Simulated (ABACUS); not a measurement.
**Geometry relaxation of Ni (part 1 of 2)**

System: Ni (Fm-3m, 1 atom in the cell).
Method: Kohn-Sham DFT of a periodic cell, TM, SG15 ONCV 1.2 PBE, spin-polarised (ABACUS 3.10.1).

The structure derives from a Materials Project entry.

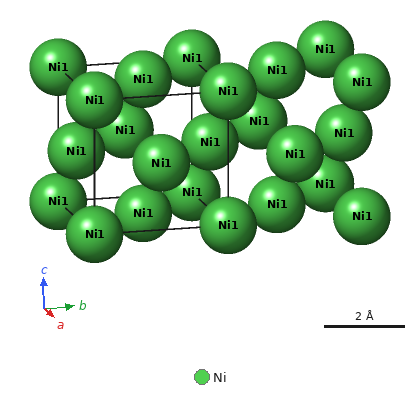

Figure 1. The structure as given in the input (spheres-only view of the cell 4 times as large as that of the calculation, set on its symmetry axes, repeated 1 × 2 × 1, seen slightly off an axis; atoms are numbered from 1 in the order of the input).

**Input**
```python
"""Relaxation by an ASE optimiser with ABACUS as a small file-based calculator."""
import re
import subprocess
import numpy as np
from ase.calculators.calculator import Calculator, all_changes
from ase.filters import FrechetCellFilter
from ase.io import read
from ase.optimize import LBFGS
from ase.stress import full_3x3_to_voigt_6_stress
from ase.units import Bohr, GPa

atoms = read("Ni.cif")
atoms = atoms[(-atoms.numbers).argsort(kind="stable")]  # ABACUS lists atoms element by element
pseudo = {'Ni': 'Ni_ONCV_PBE-1.2.upf'}
orbital = {}
magmoms = [1.0]
kmesh = [8, 8, 8]
params = {
    'suffix': 'Ni',
    'calculation': 'scf',
    'basis_type': 'pw',
    'pseudo_dir': './',
    'symmetry': 1,
    'dft_functional': 'MGGA_X_TM+MGGA_C_TM',
    'ecutwfc': 113,
    'pseudo_rcut': 10,
    'nspin': 2,
    'nbands': 14,
    'ks_solver': 'dav',
    'smearing_method': 'fd',
    'smearing_sigma': 0.00367493,
    'scf_thr': 1e-08,
    'scf_nmax': 100,
    'mixing_type': 'broyden',
    'mixing_beta': 0.4,
    'cal_force': 1,
    'cal_stress': 1,
    'mixing_tau': 1,
    'kpar': 4,
}


def write_input(atoms):
    symbols = atoms.get_chemical_symbols()
    elements = list(dict.fromkeys(symbols))
    lines = ["ATOMIC_SPECIES"] + [f"{e} {atoms.get_masses()[symbols.index(e)]:.4f} {pseudo[e]}" for e in elements]
    if orbital:
        lines += ["", "NUMERICAL_ORBITAL"] + [orbital[e] for e in elements]
    lines += ["", "LATTICE_CONSTANT", f"{1 / Bohr:.10f}", "", "LATTICE_VECTORS"]
    lines += [" ".join(f"{x:.10f}" for x in v) for v in atoms.cell]
    lines += ["", "ATOMIC_POSITIONS", "Direct"]
    for e in elements:
        lines += ["", e, "0.0", str(symbols.count(e))]
        for i, p in enumerate(atoms.get_scaled_positions(wrap=False)):
            if symbols[i] == e:
                mag = "" if magmoms is None else " mag " + " ".join(str(x) for x in (magmoms[i] if isinstance(magmoms[i], list) else [magmoms[i]]))
                lines.append(" ".join(f"{x:.10f}" for x in p) + " 1 1 1" + mag)
    open("STRU", "w").write("\n".join(lines) + "\n")
    open("KPT", "w").write("K_POINTS\n0\nGamma\n%d %d %d 0 0 0\n" % tuple(kmesh))
    open("INPUT", "w").write("INPUT_PARAMETERS\n" + "".join(f"{k:<20s}{v}\n" for k, v in params.items()))


class Abacus(Calculator):
    implemented_properties = ["energy", "free_energy", "forces", "stress"]

    def calculate(self, atoms=None, properties=("energy",), system_changes=all_changes):
        super().calculate(atoms, properties, system_changes)
        write_input(self.atoms)
        subprocess.run(['mpirun', '-np', '4', 'abacus'], check=True)
        log = open("OUT.Ni/running_scf.log").read()
        if "charge density convergence is achieved" not in log:
            raise RuntimeError("SCF not converged")
        rows = lambda title, n: np.array([l.split()[-3:] for l in log.split(title)[-1].split("\n")[2:2 + n]], float)
        energy = float(re.findall(r"FINAL_ETOT_IS (\S+)", log)[-1])
        stress = -rows("TOTAL-STRESS", 3) / 10 * GPa  # ABACUS prints kbar, compression positive
        self.results = dict(energy=energy, free_energy=energy, forces=rows("TOTAL-FORCE", len(self.atoms)), stress=full_3x3_to_voigt_6_stress(stress))


atoms.calc = Abacus()
opt = LBFGS(FrechetCellFilter(atoms), logfile="opt.log", trajectory="relax.traj")
print("optimiser converged:", opt.run(fmax=0.02, steps=60))
```

**File Ni.cif**
```
data_Ni
_cell_length_a 2.45729921
_cell_length_b 2.45729921
_cell_length_c 2.45729921
_cell_angle_alpha 60.00000000
_cell_angle_beta 60.00000000
_cell_angle_gamma 60.00000000
_space_group_name_H-M_alt 'P1'
_space_group_name_Hall 'P 1'
_space_group_IT_number 1
loop_
_space_group_symop_operation_xyz
'x,y,z'
loop_
_atom_site_label
_atom_site_type_symbol
_atom_site_symmetry_multiplicity
_atom_site_Wyckoff_symbol
_atom_site_fract_x
_atom_site_fract_y
_atom_site_fract_z
_atom_site_occupancy
Ni1 Ni 1 a 0.0000000000 0.0000000000 0.0000000000 1
```

**File INPUT**
```
INPUT_PARAMETERS
suffix              Ni
calculation         scf
basis_type          pw
pseudo_dir          ./
symmetry            1
dft_functional      MGGA_X_TM+MGGA_C_TM
ecutwfc             113
pseudo_rcut         10
nspin               2
nbands              14
ks_solver           dav
smearing_method     fd
smearing_sigma      0.00367493
scf_thr             1e-08
scf_nmax            100
mixing_type         broyden
mixing_beta         0.4
cal_force           1
cal_stress          1
mixing_tau          1
kpar                4
```

**File STRU**
```
ATOMIC_SPECIES
Ni 58.6934 Ni_ONCV_PBE-1.2.upf

LATTICE_CONSTANT
1.8897261258

LATTICE_VECTORS
2.4587395149 0.0000000000 0.0000000000
1.2293697574 2.1293308812 0.0000000000
1.2293697574 0.7097769604 2.0075524073

ATOMIC_POSITIONS
Direct

Ni
0.0
1
0.0000000000 0.0000000000 0.0000000000 1 1 1 mag 1.0
```

**File KPT**
```
K_POINTS
0
Gamma
8 8 8 0 0 0
```

Machine: 4 threads of Intel Xeon (Granite Rapids), 16 GiB of memory available, shared host.

Run as:
```bash
OMP_NUM_THREADS=1 python run_abacus.py > log
```

**What the program printed**
```
ABACUS v3.10.1

               Atomic-orbital Based Ab-initio Computation at UStc

 ------------------------------------------------------------------------------------

 READING GENERAL INFORMATION
                           global_out_dir = OUT.Ni/
                           global_in_card = INPUT
                               pseudo_dir = ./
                              orbital_dir =
                                    DSIZE = 4
                                    GSIZE = 1

 READING UNITCELL INFORMATION
                                    ntype = 1
                  lattice constant (Bohr) = 1.88973
              lattice constant (Angstrom) = 1

 READING ATOM TYPE 1
                               atom label = Ni
                      L=0, number of zeta = 1
                      L=1, number of zeta = 1
                      L=2, number of zeta = 1
             number of atom for this type = 1
               magnetization of element 1 = 1

                        TOTAL ATOM NUMBER = 1
DIRECT COORDINATES
    atom                   x                   y                   z     mag                  vx                  vy                  vz
taud_Ni1            0.0000000000        0.0000000000        0.0000000000  1.0000        0.0000000000        0.0000000000        0.0000000000

                          Volume (Bohr^3) = 70.9282
                             Volume (A^3) = 10.5105

 Lattice vectors: (Cartesian coordinate: in unit of a_0)
             +2.45874                  +0                  +0
             +1.22937            +2.12933                  +0
             +1.22937           +0.709777            +2.00755
 Reciprocal vectors: (Cartesian coordinate: in unit of 2 pi/a_0)
            +0.406712           -0.234816            -0.16604
                   -0           +0.469631            -0.16604
                   +0                  -0           +0.498119
 The esolver type has been set to : ksdft_pw

                PAO radial cut off (Bohr) = 10

 Read in pseudopotential file is Ni_ONCV_PBE-1.2.upf
                     pseudopotential type = NC
          exchange-correlation functional = PBE
                 nonlocal core correction = 0
                        valence electrons = 18
                                     lmax = 2
                           number of zeta = 0
                     number of projectors = 6
                           L of projector = 0
                           L of projector = 0
                           L of projector = 1
                           L of projector = 1
                           L of projector = 2
                           L of projector = 2
 XC functional updated to : MGGA_X_TM+MGGA_C_TM
          exchange-correlation functional = MGGA_X_TM+MGGA_C_TM
     initial pseudo atomic orbital number = 0
 The readin total magnetization is 1

 SETUP THE ELECTRONS NUMBER
            electron number of element Ni = 18
      total electron number of element Ni = 18
            AUTOSET number of electrons:  = 18
                           occupied bands = 9
                                   NBANDS = 14
                                   NLOCAL = 9

%%%%%%%%%%%%%%%%%%%%%%%%%%%%%%%%%%%%%%%%%%%%%%%%%%%%%%%%%%%%%%%%%%%%%%%%%%%%%%%%%%%%%%%%%%%%%%%%%%%%%%%%%%
 Warning: the number of valence electrons in pseudopotential > 10 for Ni: [Ar] 3d8 4s2
 Pseudopotentials with additional electrons can yield (more) accurate outcomes, but may be less efficient.
 If you're confident that your chosen pseudopotential is appropriate, you can safely ignore this warning.
%%%%%%%%%%%%%%%%%%%%%%%%%%%%%%%%%%%%%%%%%%%%%%%%%%%%%%%%%%%%%%%%%%%%%%%%%%%%%%%%%%%%%%%%%%%%%%%%%%%%%%%%%%

 SETUP THE PLANE WAVE BASIS
 energy cutoff for charge/potential (unit:Ry) = 452
            fft grid for charge/potential = [ 32, 32, 32 ]
                        fft grid division = [ 1, 1, 1 ]
        big fft grid for charge/potential = [ 32, 32, 32 ]
                                     nbxx = 32768
                                     nrxx = 32768

 SETUP PLANE WAVES FOR CHARGE/POTENTIAL
                    number of plane waves = 11575
                         number of sticks = 673

 PARALLEL PW FOR CHARGE/POTENTIAL
     PROC   COLUMNS(POT)             PW
        1            673          11575
 --------------- sum -------------------
        1            673          11575
                            number of |g| = 167
                                  max |g| = 40.6921
                                  min |g| = 0

----------- Double Check Mixing Parameters Begin ------------
mixing_type: broyden
mixing_beta: 0.4
mixing_gg0: 1
mixing_gg0_min: 0.1
mixing_beta_mag: 1.6
mixing_gg0_mag: 0
mixing_ndim: 8
----------- Double Check Mixing Parameters End ------------

 LATTICE VECTORS: (CARTESIAN COORDINATE: IN UNIT OF A0)
             +2.45874                  +0                  +0
             +1.22937            +2.12933                  +0
             +1.22937           +0.709777            +2.00755
                       right hand lattice = 1
                                   NORM_A = 2.45874
                                   NORM_B = 2.45874
                                   NORM_C = 2.45874
                           ALPHA (DEGREE) = 60
                           BETA  (DEGREE) = 60
                           GAMMA (DEGREE) = 60

 The lattice vectors have been changed (STRU_SIMPLE.cif)

(for optimal symmetric configuration:)
                             BRAVAIS TYPE = 3
                     BRAVAIS LATTICE NAME = 03. Cubic F (face-centered)
                                    ibrav = 3
                                    IBRAV = 3
                                  BRAVAIS = FACE CENTERED CUBIC
                       LATTICE CONSTANT A = 3.47718
Original cell was already a primitive cell.
                        ROTATION MATRICES = 48
              PURE POINT GROUP OPERATIONS = 48
                   SPACE GROUP OPERATIONS = 48
                              POINT GROUP = O_h
               POINT GROUP IN SPACE GROUP = O_h

 SETUP K-POINTS
                                    nspin = 2
                   Input type of k points = Monkhorst-Pack(Gamma)
                                   nkstot = 512
                       right hand lattice = 1
(for reciprocal lattice: )
                             BRAVAIS TYPE = 2
                     BRAVAIS LATTICE NAME = 02. Cubic I (body-centered)
                                    ibrav = 2
                       right hand lattice = 1
(for k-lattice: )
                             BRAVAIS TYPE = 2
                     BRAVAIS LATTICE NAME = 02. Cubic I (body-centered)
                                    ibrav = 2
                       right hand lattice = 1
                        ROTATION MATRICES = 48
                               nkstot_ibz = 29
K-POINTS REDUCTION ACCORDING TO SYMMETRY
     IBZ    DIRECT_X    DIRECT_Y    DIRECT_Z  WEIGHT  ibz2bz
       1  0.00000000  0.00000000  0.00000000  0.0020       0
       2  0.12500000  0.12500000  0.12500000  0.0156       1
       3  0.25000000  0.25000000  0.25000000  0.0156       2
       4  0.37500000  0.37500000  0.37500000  0.0156       3
       5  0.50000000  0.50000000  0.50000000  0.0078       4
       6  0.12500000  0.12500000  0.00000000  0.0117       9
       7  0.25000000  0.25000000  0.12500000  0.0469      10
       8  0.37500000  0.37500000  0.25000000  0.0469      11
       9  0.50000000  0.50000000  0.37500000  0.0469      12
      10  0.50000000  0.37500000  0.37500000  0.0469      13
      11  0.37500000  0.25000000  0.25000000  0.0469      14
      12  0.12500000  0.12500000  0.25000000  0.0234      15
      13  0.25000000  0.25000000  0.00000000  0.0117      18
      14  0.37500000  0.37500000  0.12500000  0.0469      19
      15  0.50000000  0.50000000  0.25000000  0.0469      20
      16 -0.37500000  0.37500000  0.37500000  0.0469      21
      17  0.50000000  0.25000000  0.25000000  0.0234      22
      18  0.37500000  0.37500000  0.00000000  0.0117      27
      19  0.50000000  0.50000000  0.12500000  0.0469      28
      20 -0.25000000  0.37500000  0.37500000  0.0234      29
      21  0.50000000  0.50000000  0.00000000  0.0059      36
      22  0.37500000  0.25000000  0.12500000  0.0469      83
      23  0.50000000  0.37500000  0.25000000  0.0938      84
      24  0.50000000  0.37500000 -0.37500000  0.0469      85
      25  0.50000000  0.37500000  0.12500000  0.0469      92
      26  0.50000000  0.37500000 -0.25000000  0.0938      93
      27 -0.37500000  0.37500000  0.25000000  0.0469      94
      28 -0.12500000  0.50000000  0.37500000  0.0234     101
      29  0.50000000  0.25000000 -0.25000000  0.0117     166

                               nkstot now = 29
[... K-POINTS DIRECT COORDINATES: 29 rows ...]

           k-point number in this process = 8
       minimum distributed K point number = 7
[... stars of the k points ...]
                             nks(nspin=2) = 16
                          nkstot(nspin=2) = 58

[... K-POINTS CARTESIAN COORDINATES: 16 rows ...]

[... K-POINTS DIRECT COORDINATES: 16 rows ...]

 SETUP PLANE WAVES FOR WAVE FUNCTIONS
     energy cutoff for wavefunc (unit:Ry) = 113
              fft grid for wave functions = [ 32, 32, 32 ]
                    number of plane waves = 1807
                         number of sticks = 199

 PARALLEL PW FOR WAVE FUNCTIONS
     PROC   COLUMNS(POT)             PW
        1            199           1807
 --------------- sum -------------------
        1            199           1807

 SETUP NONLOCAL PSEUDOPOTENTIALS IN PLANE WAVE BASIS
 Ni non-local projectors:
 projector 1 L=0
 projector 2 L=0
 projector 3 L=1
 projector 4 L=1
 projector 5 L=2
 projector 6 L=2
      TOTAL NUMBER OF NONLOCAL PROJECTORS = 18

 Init Non-Local PseudoPotential table :
 Init Non-Local-Pseudopotential done.

                                     npwx = 1459

 -------------------------------------------
 SELF-CONSISTENT
 -------------------------------------------
                                 init_chg = atomic

 PW ALGORITHM --------------- ION=   1  ELEC=   1--------------------------------
 Notice: Threshold on eigenvalues was too large.
 hsover_error=0.18 > DRHO=0.0128542
 Origin diag ethr = 0.01
 New diag ethr = 7.14125e-05
          total magnetism (Bohr mag/cell) = 0.699196
       absolute magnetism (Bohr mag/cell) = 0.713993
                        nelec for spin up = 9.3496
                      nelec for spin down = 8.6504

 Density error is 0.0122254305619
                          Error Threshold = 7.14124829787e-05
----------------------------------------------------------
     Energy           Rydberg                 eV
----------------------------------------------------------
 E_KohnSham     -307.9043056038      -4189.2529949448
 E_Harris       -308.3204976292      -4194.9155779532
 E_Fermi        1.5396275072         20.9477068961
----------------------------------------------------------

 PW ALGORITHM --------------- ION=   1  ELEC=   2--------------------------------
          total magnetism (Bohr mag/cell) = 0.683797313188
       absolute magnetism (Bohr mag/cell) = 0.756494428155
                        nelec for spin up = 9.34189865659
                      nelec for spin down = 8.65810134341

 Density error is 0.00216668669716
                          Error Threshold = 6.79190586774e-05
----------------------------------------------------------
     Energy           Rydberg                 eV
----------------------------------------------------------
 E_KohnSham     -307.9284837964      -4189.5819561316
 E_Harris       -307.5186863983      -4184.0063764919
 E_Fermi        1.5255809606         20.7565938246
----------------------------------------------------------
```
